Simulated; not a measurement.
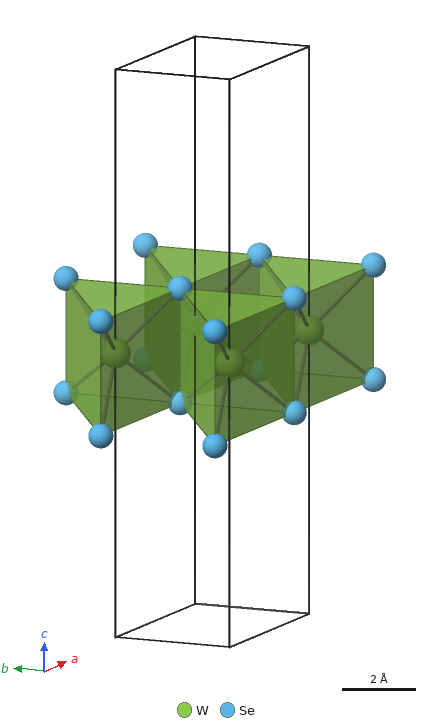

Figure: polyhedral view from a general direction. The parallelepiped is the simulation cell. Some atoms of the next cells are drawn as well. Cell: a = 3.205 Å, b = 3.205 Å, c = 16.862 Å, α = 90.00°, β = 90.00°, γ = 120.00°.

Composition: WSe₂. The cell holds 3 atoms (1 W, 2 Se), Z = 1. The polyhedra are WSe6 trigonal prisms; they share edges. W is coordinated by six Se in a trigonal prismatic arrangement at about 2.5 Å. Around each Se lie three W in a trigonal pyramidal arrangement at about 2.5 Å. Not all metal-metal contacts are counted. The bonds build WSe2 layers parallel to (001).

The model was built from a structure listed in the Materials Project. It was relaxed with DFT PBEsol, scalar-relativistic, plane waves, PAW under a constraint or pressure on the cell, so some stress remains.

Timing: the PBEsol cell relaxation behind this (3 atoms in its input) took 2 min of wall time on one thread of AMD EPYC 7571, with a peak memory of 0.52 GiB. The host was shared, so the time is rough. The program was a development build.
